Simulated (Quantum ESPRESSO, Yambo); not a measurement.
Related calculations, starting from InF3 (R-3c).

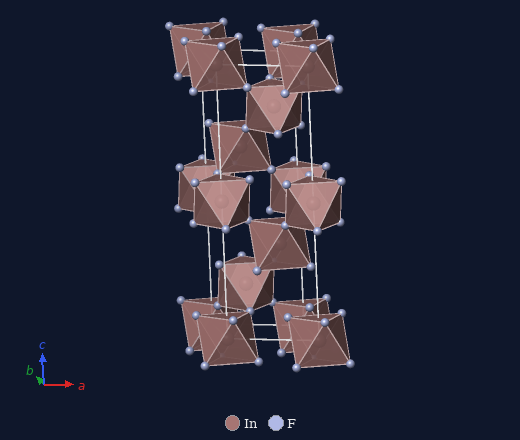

The structure (indium brown, fluorine light blue). Some periodic images of atoms are drawn too.

```
In F
1.0
     2.60214    1.50235    4.90751
    -2.60214    1.50235    4.90751
     0.00000   -3.00469    4.90751
In F
2 6
Direct
  0.50000 0.50000 0.50000
  0.00000 0.00000 0.00000
  0.39571 0.75000 0.10429
  0.75000 0.10429 0.39571
  0.89571 0.60429 0.25000
  0.25000 0.89571 0.60429
  0.60429 0.25000 0.89571
  0.10429 0.39571 0.75000
```

The cell and positions are those that the Materials Project relaxed with its own functionals (PBE, PBE+U or r2SCAN), kept fixed.

G0W0 on LDA (4×4×4 mesh, Godby-Needs plasmon pole) with the screening cutoff raised and the other setting held. Program: Yambo 5.3.0.

```tsv
run	1000 × cutoff^(−3/2) (eV^(−3/2))	G0W0 gap (eV)
98 bands, screening to 149.7 eV	0.546	7.972
98 bands, screening to 61.2 eV	2.089	8.157
98 bands, screening to 40.8 eV	3.837	8.381
```

Q: Fit the values against 1000 × cutoff^(−3/2) by a straight line and predict the withheld run, 98 bands, screening to 122.5 eV (1000 × cutoff^(−3/2) = 0.7376). How good is the prediction?

Least squares: the means are x = 2.157 and y = 8.170 eV; Σ(x − x̄)(y − ȳ) = 0.6739 and Σ(x − x̄)² = 5.423, so the slope is 0.1243.

G0W0: 7.902 +0.1243 x eV, with an r.m.s. residual of 0.003 eV. It predicts 7.994 eV; the run gave 7.975 eV, a miss of −0.019 eV, 5 % of the range of the series. The prediction is good.

With all rows in place the slope between neighbours lies between +0.01604 and +0.135, so the series is no line and its intercept is not to be trusted; the two rows nearest to it give 7.963 eV.

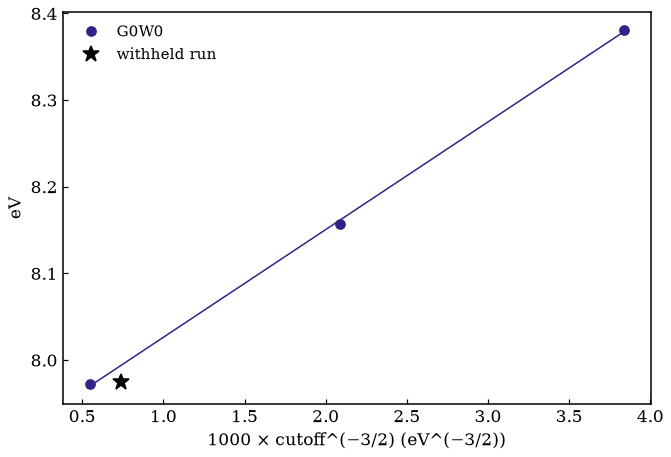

The fit and the withheld run.

Bands and cutoff are coupled, so one setting never gives the basis limit.

Limits: not at the basis limit; no spin-orbit coupling.

Measured cost of this study's runs, whether or not they are used above (LDA, InF3, 8 atoms, cutoff 80 Ry), on shared hosts:

| program | run | k-mesh | bands | hardware | wall time |
| --- | --- | --- | --- | --- | --- |
| Quantum ESPRESSO's pw.x | SCF | 6×6×6 | – | 8 MPI ranks of Arm Neoverse V2 | 37 s |
| Quantum ESPRESSO's pw.x | states at fixed density | 4×4×4 | 265 | 8 MPI ranks of Arm Neoverse V2 | 52 s |

Each time is that of one step. Some steps read the files of earlier runs, which need not all be listed here.

[Paths, hosts, dates, memory and timing lines, banners, echoed tables and standing remarks are left out of the program output.]

[Logs are printed without paths, hosts, clocks, repeated set-up lines and the standing remarks that a program may print on its own settings, such as how far it seeks lower states.]

[Runs of the session that timed out or met a known fault of the program may be left out.]

[Hosts, paths, dates, database ids (printed as entryN), source tags and the programs' standing remarks are cut or masked in the printed files.]

[This study's Quantum ESPRESSO runs used version 7.5.]
